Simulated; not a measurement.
**HfReSi: where the electrons are**

For HfReSi at its listed geometry, this session asks how the density differs from that of free atoms, which states sit where, where a hole goes, how the functional moves the density and where an added electron goes.

Computed with an electronic-structure code (DFT PBEsol, scalar-relativistic, plane waves, PAW, unless a step's input says otherwise).

### 1 The starting structure

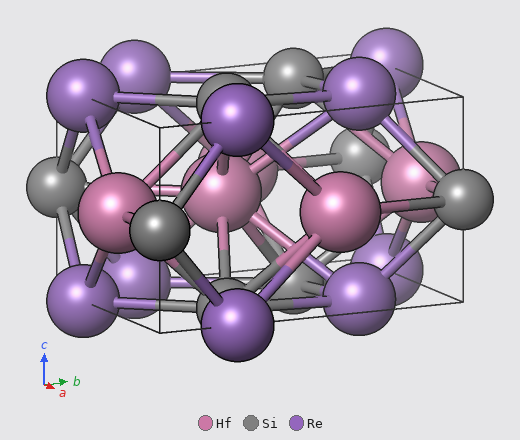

The starting structure, seen slightly off an axis (hafnium pink, silicon grey, rhenium purple). Atoms on the faces are drawn again on the opposite ones.

Coordinates:

```cif
data_structure
_symmetry_space_group_name_H-M 'P-62m'
_symmetry_Int_Tables_number 189
_cell_length_a 6.9668
_cell_length_b 6.9668
_cell_length_c 3.4051
_cell_angle_alpha 90.000
_cell_angle_beta 90.000
_cell_angle_gamma 120.000
_cell_volume 143.13
loop_
_atom_site_label
_atom_site_type_symbol
_atom_site_symmetry_multiplicity
_atom_site_Wyckoff_symbol
_atom_site_fract_x
_atom_site_fract_y
_atom_site_fract_z
_atom_site_occupancy
Hf1 Hf 3 g 0.40460 0.40460 0.50000 1
Si1 Si 2 c 0.66667 0.33333 0.00000 1
Si2 Si 1 b 0.00000 0.00000 0.50000 1
Re1 Re 3 f 0.74401 0.74401 0.00000 1
```

The structure comes from the Materials Project (structure only).

### 2 Ground state at the listed geometry

Contents of input.yaml:

```yaml
crystal:
  lattice:
    - [6.9667643411, 0.0, 0.0]
    - [-3.4833821705, 6.0333949015, 0.0]
    - [0.0, 0.0, 3.405148]
  atoms:
    - { symbol: Hf, position: [0.404598, 0.404598, 0.5] }
    - { symbol: Hf, position: [0.595402, 0.0, 0.5] }
    - { symbol: Hf, position: [0.0, 0.595402, 0.5] }
    - { symbol: Si, position: [0.66666667, 0.33333333, 0.0] }
    - { symbol: Si, position: [0.33333333, 0.66666667, 0.0] }
    - { symbol: Si, position: [0.0, 0.0, 0.5] }
    - { symbol: Re, position: [0.744014, 0.744014, 0.0] }
    - { symbol: Re, position: [0.255986, 0.0, 0.0] }
    - { symbol: Re, position: [0.0, 0.255986, 0.0] }
basis:
  ecutwfc: 500
  fft_grid_basis: typed
kpoints:
  mp_grid: { grid: [6, 6, 10] }
hamiltonian:
  xc: pbesol
scf:
  occupations: { method: gaussian, width: 0.05 }
output:
  forces: true
  stress: true
  eigenvalues: true
  bader: true
  write_density: true
  volumetric_format: npy
  elf: true
```

Launch:

```sh
dft run input.yaml --threads 2 --pin off --max-ram 5120MiB --backend cpu --events-out ev --progress --plain --runs-dir out
```

Output (excerpt; [...] marks lines left out):

```text
Warning: RAYON_NUM_THREADS=2 ignored (pool sized by the plan → 2); use --threads N
[...]
Pseudopotentials: kind: paw
Pseudopotential: Hf, paw, valence charge 26, recommended cutoff 420 eV (normal), Hf.paw
Pseudopotential: Si, paw, valence charge 4, recommended cutoff 420 eV (normal), Si.paw
Pseudopotential: Re, paw, valence charge 15, recommended cutoff 420 eV (normal), Re.paw
Functional definition: PBEsol
[...]
Crystal: 9 atoms, lattice volume = 143.129 Å³
Basis set: ecut = 500 eV, 3619 PW (Γ), exchange–correlation on 108×108×50 points (8 copies of the dense FFT grid, shifted against one another)
Bands: 81, of which v1, the nominal top of the filled ones, is band 68 counted from 1 (67 counted from 0)
Symmetry: 12 space group operations
Space group: P-62m (ITA 189), of the structure as read, at distance tolerance 5.2e-5 Å
k-points: 42 of 360 (time reversal used)
[...]
SCF iter   1: F=—  HF=-80877.580067 eV  |F-HF|=—  |Δ(HF+E_count)|=         —  Δρ=4.87e-3  dr2=3.30e-2  ethr=1.77e-3  ⟨swp⟩=5.9  Hψ=11752  notcnv=0  defer=3
[...]
SCF iter   7: F=-80877.572519 eV  HF=-80877.572519 eV  |F-HF|=2.37e-8  |Δ(HF+E_count)|=   6.21e-7  Δρ=4.35e-6  dr2=3.81e-8  ethr=7.41e-11  ⟨swp⟩=8.1  Hψ=17269  notcnv=0
[...]
SCF converged after 7 iterations
Free energy (F): -80877.572519 eV
[...]
E sigma→0 (E₀):  -80877.570772 eV
Entropy (-TS):   -0.003493 eV (-0.388 meV/atom)
Fermi energy:    19.515156 eV
[...]
--- Forces (eV/Å), atoms counted from 1 ---
  atom   1  Hf    -0.05026778    -0.08706635     0.00000000
  atom   2  Hf     0.10053557    -0.00000000     0.00000000
  atom   3  Hf    -0.05026778     0.08706635     0.00000000
  atom   4  Si    -0.00000000    -0.00000000     0.00000000
  atom   5  Si    -0.00000000    -0.00000000     0.00000000
  atom   6  Si    -0.00000000    -0.00000000     0.00000000
  atom   7  Re     0.05303621     0.09186141     0.00000000
  atom   8  Re    -0.10607242     0.00000000    -0.00000000
[...]
--- Stress (GPa, compression-positive) ---
       -6.357636       0.000000       0.000000
        0.000000      -6.357636       0.000000
        0.000000       0.000000      -6.160924
  P = ⅓ Tr σ = -6.2921 GPa (-62.921 kbar)
--- Band table (eV; the first three rows and the last of 42) ---
[...]
--- Bader charges: 9 sites ---
  site symbol  charge [e]  shift [e]
     0     Hf      1.4811     0.0002
     1     Hf      1.4810     0.0002
     2     Hf      1.4810     0.0002
     3     Si     -0.8732     0.0016
     4     Si     -0.8733     0.0016
     5     Si      0.0894     0.0077
     6     Re     -0.9287     0.0016
     7     Re     -0.9286     0.0016
     8     Re     -0.9288     0.0016
  estimated error of the sums over rays = 9.5e-4 e
```

Run time: 84 s. Hardware: 2 threads of Intel Xeon 6975P-C (Granite Rapids), shared host; peak memory 0.79 GiB.

### 3 The fields of the base run

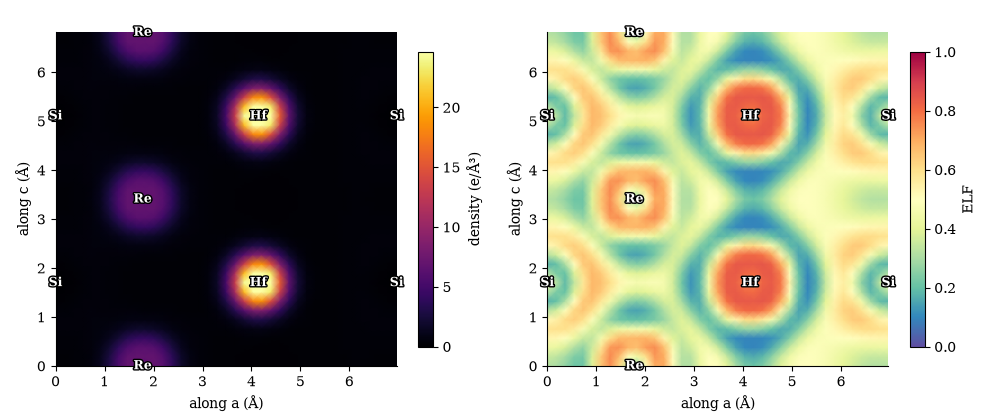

Density (left) and ELF (right) in a lattice plane of the grid's cell (edges 6.97 and 3.41 Å, at 0.000 of the third edge), which holds Hf and Si and Re. Only atoms in the plane are labelled; the density scale stops at 24.65 e/Å³. Both are smooth fields of the valence electrons: close to the nuclei they are not physical.

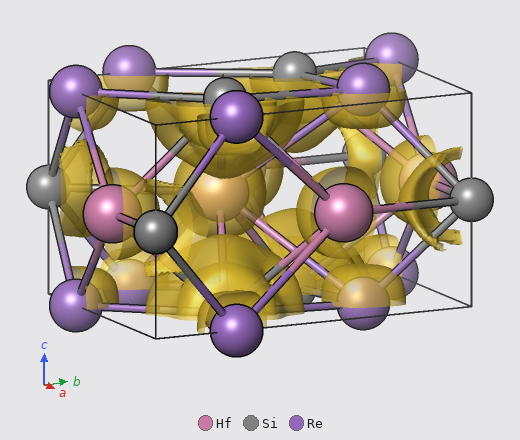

Surface of ELF = 0.64, drawn in one cell.

Outside the cores ELF peaks at 0.74 on the Si–Re line, 0.9 Å from Si; 0.70 in the shell around Si, 1.0 Å from Si; 0.68 beside Si, off the lines to its neighbours, 0.9 Å from Si.

The reference for the deformation density is the superposition of neutral spherical atoms (taken from a run stopped after its first cycle, not shown).

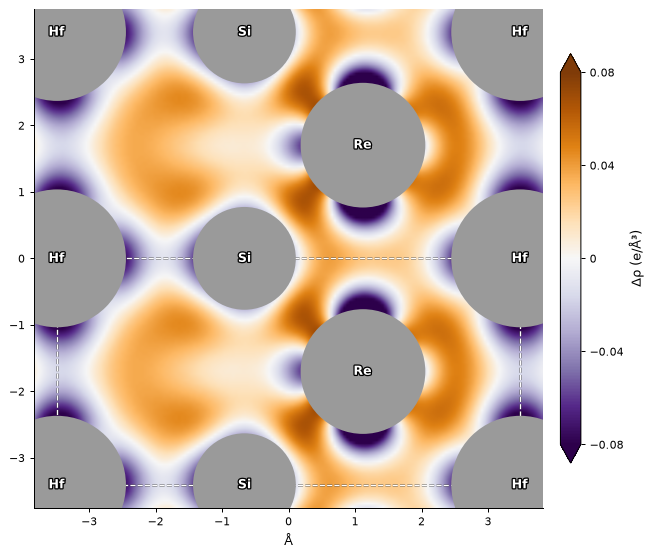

Density of the crystal less the sum of free-atom densities: a map on the (100) plane of the conventional cell, with grey discs over the atomic cores.

> Describe the bonding charge.

Re–Si (2.47 Å): Δρ is +0.07 e/Å³ at the midpoint. Hf–Si (2.72 Å): Δρ is about zero at the midpoint, with little build-up between the atoms. Hf–Re (2.91 Å): Δρ is +0.05 e/Å³ at the midpoint. Outside the cores the largest gain is 0.07 e/Å³, 1.2 Å from a Re nucleus, and the largest loss 0.16 e/Å³, at the edge of the Re core regions. The rearranged charge, half the integral of |Δρ|, is about 0.23 e an atom. Bader charges: Hf +1.48, Si −0.87 to +0.09 and Re −0.93 e.

> Metal or insulator at this level?

It is a metal at this level of theory.

### 4 Energy-resolved densities and projections

The windows are set from the levels of the base run, in eV from its Fermi level.

Changes to input.yaml since step 2:

```diff
@@ -24,9 +24,28 @@
   occupations: { method: gaussian, width: 0.05 }
+  n_extra_bands: 9
 output:
   forces: true
-  stress: true
+  stress: false
   eigenvalues: true
-  bader: true
-  write_density: true
+  bader: false
+  write_density: false
   volumetric_format: npy
-  elf: true
+  band_densities:
+    - { e_range: [-0.25, 0.25] }
+    - { e_range: [-1.2, 0.0] }
+    - { e_range: [0.0, 1.2] }
+    - { e_range: [-6.59, -4.38] }
+    - { e_range: [-4.38, -2.19] }
+    - { e_range: [-11.05, -7.79] }
+    - { e_range: [-11.46, -11.33] }
+  dos:
+    e_range: [-30, 8]
+    de: 0.02
+    method: { smearing: { sigma: 0.03, scheme: gaussian } }
+    projected: { site_lists: { Hf: [Hf], Re: [Re], Si: [Si] } }
+checkpoint:
+  read: start.run
+  write: ck
+  compress: false
+  write_wavefunctions: false
+  write_every: 100000
```

Launch:

```sh
dft run input.yaml --threads 2 --pin off --max-ram 5120MiB --backend cpu --events-out ev --progress --plain --runs-dir out
```

Output (excerpt; [...] marks lines left out):

```text
Warning: RAYON_NUM_THREADS=2 ignored (pool sized by the plan → 2); use --threads N
scf.n_extra_bands = 9 over 68 filled bands (N_el = 135.0): the run solves 77 bands
[...]
[... 5 set-up lines as earlier in the session ...]
[...]
Crystal: 9 atoms, lattice volume = 143.129 Å³
Basis set: ecut = 500 eV, 3619 PW (Γ), exchange–correlation on 108×108×50 points (8 copies of the dense FFT grid, shifted against one another)
Bands: 77, of which v1, the nominal top of the filled ones, is band 68 counted from 1 (67 counted from 0)
[... 2 set-up lines as earlier in the session ...]
[...]
  atom   4  Si    -0.00000000    -0.00000000     0.00000000
  atom   5  Si    -0.00000000    -0.00000000     0.00000000
  atom   6  Si    -0.00000000    -0.00000000     0.00000000
  atom   7  Re     0.05303748     0.09186361     0.00000000
  atom   8  Re    -0.10607496     0.00000000    -0.00000000
[...]
--- Band table (eV; the first three rows and the last of 42) ---
[...]
--- Band densities, each state counted as filled ---
  window                                       electrons  max residual (eV)  cut levels
  e_range: [-0.25, 0.25]                        0.922222             1.2e-4           0
  e_range: [-1.2, 0]                            8.205556             2.7e-6           0
  e_range: [0, 1.2]                             1.627778             2.9e-4           0
  e_range: [-6.59, -4.38]                       6.566667             1.4e-6           0
  e_range: [-4.38, -2.19]                      15.172222             2.3e-6           0
  e_range: [-11.05, -7.79]                      6.000000             1.2e-6           0
  e_range: [-11.46, -11.33]                    42.000000             7.8e-7           0
```

It took 20 s on 2 threads of Intel Xeon 6975P-C (Granite Rapids), shared host; peak memory 0.79 GiB.

```
window (eV from the Fermi level)                                  what it holds  electrons a cell                        main Löwdin character
             −11.46 to −11.33 eV                      a separate group of bands             42.00                            Hf 4f (over 95 %)
                −11.1 to −7.8 eV                      a separate group of bands              6.00  Si 3s (50 %), Hf 5d (15 %) and Re 6s (10 %)
                 −6.6 to −4.4 eV   the lower third of the occupied valence band              6.57  Si 3p (35 %), Re 5d (25 %) and Hf 5d (15 %)
                 −4.4 to −2.2 eV  the middle third of the occupied valence band             15.17  Re 5d (45 %), Si 3p (25 %) and Hf 5d (20 %)
                  −1.2 to 0.0 eV   the filled states just under the Fermi level              8.21  Re 5d (65 %), Hf 5d (25 %) and Si 3p (10 %)
               −0.25 to +0.25 eV                  the states at the Fermi level              0.92  Re 5d (55 %), Hf 5d (30 %) and Si 3p (10 %)
                  0.0 to +1.2 eV     the empty states just over the Fermi level              1.63  Re 5d (45 %), Hf 5d (40 %) and Si 3p (15 %)
```

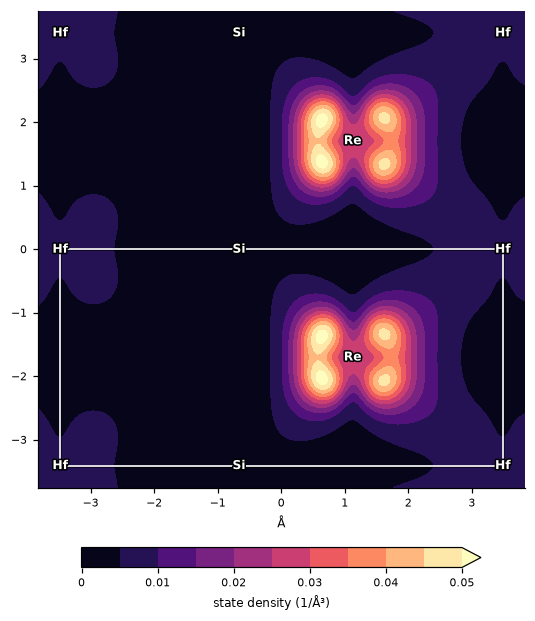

Density of the Kohn–Sham states from −1.2 to 0.0 eV about the Fermi level (the filled states just under the Fermi level), scaled to one electron a cell: a map on the (010) plane of the conventional cell.

> Describe these states.

Löwdin projections on the PAW files' atomic orbitals give Re 5d (65 %), Hf 5d (25 %) and Si 3p (10 %). In space (atomic cells sized by Bader volumes) the density divides as Re about 65 %, Hf about 20 % and Si about 15 %.

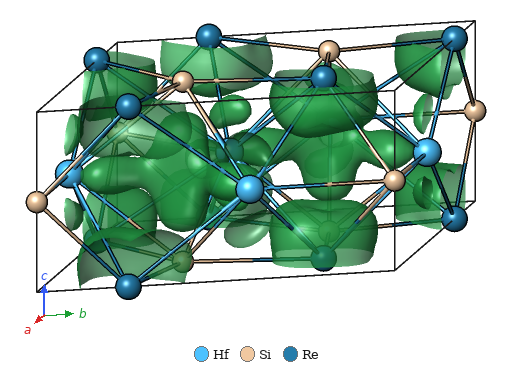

Density of the Kohn–Sham states from −0.25 to +0.25 eV about the Fermi level (the states at the Fermi level), scaled to one electron a cell: green surface at 0.01 1/Å³, in the conventional cell seen slightly off an axis.

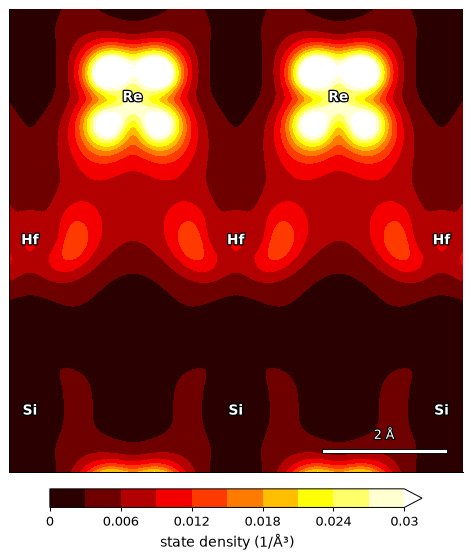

Second picture: a map on the (11̄0) plane of the conventional cell.

> Which atoms and orbitals make up these states?

Projected on a minimal set of atomic orbitals (Löwdin), they are Re 5d (55 %), Hf 5d (30 %) and Si 3p (10 %). In space (atomic cells sized by Bader volumes) the density divides as Re about 60 %, Hf about 25 % and Si about 20 %.

(Continued in part 2 of 2.)
